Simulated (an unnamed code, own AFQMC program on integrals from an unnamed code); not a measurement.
# WB (quartet): quantum Monte Carlo beside coupled cluster at distance W1–B2 = 1.809 Å, def2-SVP, part 2 of 2

unnamed code, Gaussian basis, and an in-house AFQMC program on its integrals; all values are calculated; def2-SVP, frozen cores. Earlier steps stand in the parts before.

## 9. CCSDT(Q) on UHF

Input file in.yaml:

```yaml
crystal:
  periodic: [false, false, false]
  atoms:
    - {symbol: W, position_ang: [0.000000, 0.000000, 0.000000]}
    - {symbol: B, position_ang: [0.000000, 0.000000, 1.809000]}
basis:
  gaussian: {orbitals: def2-SVP}
magnetization: {spin_polarized: true, initial_magnetization: 3}
correlation: {method: ccsdt_q, electrons: outside_noble_gas}
```

Command:

```
dft run in.yaml --threads 1 --pin off --events-out ev --progress --plain --max-ram 1382MiB
```

Standard output (excerpt; [...] marks lines left out):

```text
Functional definition: HF
  name "HF"
  cite "Fock, Z. Phys. 61, 126 (1930) doi:10.1007/BF01340294"
  parent pbe
[...]
834 factors; integrals over basis functions are off by at most 1.5e-7 eV
[...]
mean field -2471.74009979 eV, -90.8347732618 hartree, gradient 9.1e-6 eV, S^2 5.188682; 31 other end points of the search recorded, 0 dependent functions left out
determinant -2471.74009979 eV, -90.8347732618 hartree, with singles and doubles -2476.62282048 eV, -91.0142099373 hartree
determinant -2471.44513561 eV, -90.8239335278 hartree, with singles and doubles -2476.32690614 eV, -91.0033352859 hartree
determinant -2471.40439341 eV, -90.8224362796 hartree, with singles and doubles -2476.92410297 eV, -91.0252818647 hartree
determinant -2471.02095045 eV, -90.8083450109 hartree, with singles and doubles -2476.09538135 eV, -90.9948269069 hartree
[...]
determinant -2469.12990931 eV, -90.7388505309 hartree, with singles and doubles -2473.88694401 eV, -90.9136683317 hartree
determinant -2471.74009979 eV, -90.8347732618 hartree, with singles and doubles -2476.63870312 eV, -91.0147936135 hartree
determinant -2471.40439341 eV, -90.8224362796 hartree, with singles and doubles -2476.93729999 eV, -91.0257668462 hartree
determinant -2470.87029537 eV, -90.8028085389 hartree, with singles and doubles -2476.43343734 eV, -91.0072502353 hartree
5 core orbitals not correlated: weight in the atoms' cores, before any rotation towards them, 0.997 or more for the frozen orbitals, at most 0.003 for the correlated occupied ones
reference -2471.40439341 eV, -90.8224362796 hartree; 6, 3 occupied and 35, 38 virtual orbitals, 834 factors
second order -4.55006208 eV of doubles, -0.00000000 eV of singles
cycle   1  -4.70674430 eV  change   -1.6e-1 eV  update   1.4e-1
[...]
cycle  26  -5.92162777 eV  change   -5.7e-7 eV  update   4.6e-7
perturbative correction -0.05545666 eV, -0.0020379946 hartree
Total energy: -2477.38147783 eV, -91.0420900807 hartree
```

Wall time 38 s (1 thread of Intel Xeon Platinum 8488C (Sapphire Rapids), shared host); peak memory 0.32 GiB.

From the report: ⟨S²⟩ of the determinant 4.426 (pure quartet: 3.75); correlation -5.9771 eV; T1 0.104; largest double amplitude 0.09. The determinant is far from a pure spin state, so its energy mixes those of several spin states (harmless only where they are near-degenerate, as at dissociation).

## 10. Phaseless AFQMC, CISD trial on UHF

It reads the integrals that the CCSD(T) run on this determinant wrote.

Command:

```
afqmc ham --method phaseless --trial cisd --walkers 60 --populations 1 --least-time 40 --time-step 0.005 --steps-per-block 50 --equilibration-blocks 40 --max-blocks 300 --target-error 0.00036 --factor-cut 1e-05 --start spin_pure --seed 9002 --release-times 0.24,0.6,1.2,2,3,4.2 --release-step 0.04 --release-every 4 --taylor-order 6
```

Standard output:

```text
orbitals 41  electrons 6 3  factors 341 of 463
reference energy -90.82243552 Eh
CCSD correlation -0.20333058 Eh in 17 cycles, weight of the determinant in the CISD state 0.7230
energy of the start -90.991628 Eh
 block  time / (1/Eh)  mean weight  energy / Eh
     1     0.250  1.0002  -91.002880
     2     0.500  1.0017  -91.009236
     3     0.750  1.0028  -91.016768
     4     1.000  0.9985  -91.024394
     5     1.250  1.0003  -91.033420
     6     1.500  0.9976  -91.032391
     7     1.750  1.0003  -91.029200
     8     2.000  1.0003  -91.023379
     9     2.250  1.0003  -91.033185
    10     2.500  1.0001  -91.029685
    17     4.250  1.0008  -91.034940
    25     6.250  1.0003  -91.038230
    33     8.250  1.0017  -91.046286
    41    10.250  0.9994  -91.042710
    49    12.250  1.0007  -91.052224
    57    14.250  0.9991  -91.055502
    65    16.250  0.9995  -91.033778
    73    18.250  1.0008  -91.033659
    81    20.250  1.0001  -91.039919
    89    22.250  0.9995  -91.047171
    97    24.250  0.9981  -91.032397
   105    26.250  1.0018  -91.037868
   113    28.250  1.0012  -91.064181
   121    30.250  1.0010  -91.044529
   129    32.250  0.9993  -91.034345
   137    34.250  1.0005  -91.033933
   145    36.250  1.0003  -91.026112
   153    38.250  0.9977  -91.035508
   161    40.250  0.9993  -91.038040
   169    42.250  1.0011  -91.035829
   177    44.250  1.0003  -91.040842
   185    46.250  0.9995  -91.039803
   193    48.250  1.0013  -91.054364
   201    50.250  1.0005  -91.034507
   209    52.250  1.0018  -91.049068
   217    54.250  1.0008  -91.033127
   225    56.250  0.9995  -91.036505
   233    58.250  1.0017  -91.046361
   241    60.250  1.0026  -91.031696
   249    62.250  0.9999  -91.029394
   257    64.250  0.9971  -91.017250
   265    66.250  0.9998  -91.045339
   273    68.250  0.9998  -91.024914
   281    70.250  1.0025  -91.032833
   289    72.250  0.9998  -91.037711
   297    74.250  1.0012  -91.046169
   305    76.250  1.0012  -91.040446
   313    78.250  1.0010  -91.051682
   321    80.250  1.0017  -91.054298
   329    82.250  0.9987  -91.045142
   337    84.250  0.9966  -91.044989
blocks merged  error / Eh  count
     1  0.000497  300
     2  0.000633  150
     4  0.000787  75
     8  0.000982  37
    16  0.001050  18
    32  0.001120  9
released: time / (1/Eh)  energy / Eh  error  mean overlap
  0.24  -91.040591  0.001332  1.0005
  0.60  -91.040387  0.001234  0.9908
  1.20  -91.041285  0.001003  0.9906
  2.00  -91.040567  0.001215  1.0289
  3.00  -91.043023  0.001793  0.9956
  4.20  -91.037415  0.002054  1.0305
energy -91.039024 +/- 0.001050 Eh
```

Hardware: 1 thread of Intel Xeon Platinum 8488C (Sapphire Rapids), shared host.

Energy -2477.2980 ± 0.0286 eV. Caveats: constraint bias not in the error; error above the target.

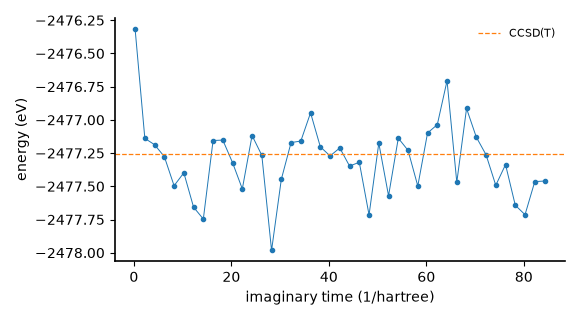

Block energies along the walk.

## 11. Phaseless AFQMC, single-determinant trial on UHF

It reads the integrals that the CCSD(T) run on this determinant wrote.

Command:

```
afqmc ham --method phaseless --trial hf --walkers 120 --populations 1 --least-time 40 --time-step 0.005 --steps-per-block 20 --equilibration-blocks 160 --max-blocks 600 --target-error 0.00108 --factor-cut 1e-05 --start spin_pure --seed 6033 --taylor-order 6
```

Standard output:

```text
orbitals 41  electrons 6 3  factors 341 of 463
reference energy -90.82243552 Eh
CCSD correlation -0.20333058 Eh in 17 cycles, weight of the determinant in the CISD state 0.7230
energy of the start -90.836840 Eh
 block  time / (1/Eh)  mean weight  energy / Eh
     1     0.100  1.0018  -90.872397
     2     0.200  1.0008  -90.895839
     3     0.300  1.0007  -90.914469
     4     0.400  1.0017  -90.923661
     5     0.500  1.0026  -90.945164
     6     0.600  1.0011  -90.959652
     7     0.700  1.0010  -90.962415
     8     0.800  0.9991  -90.964266
     9     0.900  0.9999  -90.976621
    10     1.000  0.9990  -90.995490
    20     2.000  1.0004  -91.016707
    39     3.900  1.0012  -91.085663
    58     5.800  1.0012  -91.048790
    77     7.700  0.9998  -91.082854
    96     9.600  1.0004  -91.050823
   115    11.500  1.0005  -91.048794
   134    13.400  0.9997  -91.045506
   153    15.300  1.0007  -91.023466
   172    17.200  0.9994  -91.040961
   191    19.100  0.9995  -91.003373
   210    21.000  1.0003  -91.009631
   229    22.900  0.9988  -91.035931
   248    24.800  0.9932  -91.022094
   267    26.700  0.9990  -91.014398
   286    28.600  0.9996  -91.068696
   305    30.500  0.9991  -90.994301
   324    32.400  1.0014  -91.072998
   343    34.300  0.9989  -91.016948
   362    36.200  1.0020  -91.078517
   381    38.100  0.9996  -90.998269
   400    40.000  0.9998  -91.033477
   419    41.900  0.9988  -91.026822
   438    43.800  0.9984  -91.037339
   457    45.700  0.9975  -91.010879
   476    47.600  0.9998  -91.055105
   495    49.500  1.0004  -91.013363
   514    51.400  0.9998  -91.054551
   533    53.300  0.9990  -91.049944
   552    55.200  1.0001  -90.999736
   571    57.100  0.9979  -91.018942
   590    59.000  0.9991  -91.025765
   609    60.900  0.9987  -91.061416
   628    62.800  0.9995  -91.033892
   647    64.700  0.9967  -91.006604
   666    66.600  1.0016  -91.035799
   685    68.500  1.0015  -91.019888
   704    70.400  1.0012  -91.011816
   723    72.300  0.9902  -91.001859
   742    74.200  1.0001  -91.002632
blocks merged  error / Eh  count
     1  0.000835  600
     2  0.001115  300
     4  0.001484  150
     8  0.001905  75
    16  0.002251  37
    32  0.002551  18
    64  0.001920  9
energy -91.029695 +/- 0.002551 Eh
```

Energy -2477.0442 ± 0.0694 eV. Caveats: constraint bias not in the error; error above the target.

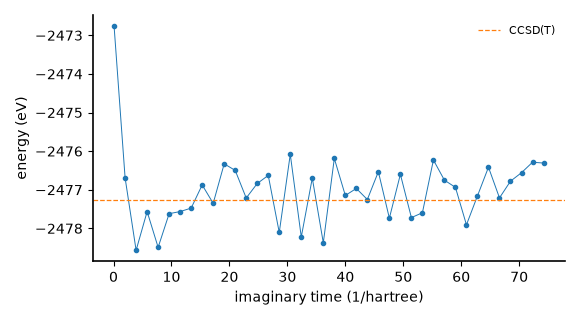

Block energies along the walk.

## 12. All levels side by side

On the UHF determinant, counted from CCSDT(Q) (a yardstick, not exact):

| level | energy (eV) | from CCSDT(Q) (kcal/mol) | statistical error (kcal/mol) |
| --- | --- | --- | --- |
| HF | -2471.4044 | +137.84 |  |
| MP2 | -2475.9544 | +32.91 |  |
| CCSD | -2476.9373 | +10.24 |  |
| CCSD(T) | -2477.2589 | +2.83 |  |
| CCSDT(Q) | -2477.3815 | 0.00 |  |
| Phaseless AFQMC, CISD trial, step 0.005, 60 walkers | -2477.2980 | +1.92 | 0.66 |
| Phaseless AFQMC, single-determinant trial, step 0.005, 120 walkers | -2477.0442 | +7.78 | 1.60 |

The functionals' totals stand on their own zeros and serve differences with other points: PBE -2494.002 eV; r2SCAN -2494.519 eV; PBE0 -2492.638 eV; B3LYP -2494.647 eV; wB97M-V -2490.632 eV; B2PLYP -2487.558 eV.

## 13. Summary of results

The summary covers parts 1 to 2.

```
                                                      quantity                  value
                                  CCSD(T) on UHF from CCSDT(Q)         +2.83 kcal/mol
              Phaseless AFQMC, CISD trial on UHF from CCSDT(Q)  +1.92 ± 0.66 kcal/mol
Phaseless AFQMC, single-determinant trial on UHF from CCSDT(Q)  +7.78 ± 1.60 kcal/mol
```

In words: On UHF the phaseless walk with the CISD trial lies +1.92 kcal/mol from CCSDT(Q), within three error bars. Error bars are statistical and leave out the constraint, the time step and what remains of the start. W carries a core potential, and spin-orbit coupling is left out.
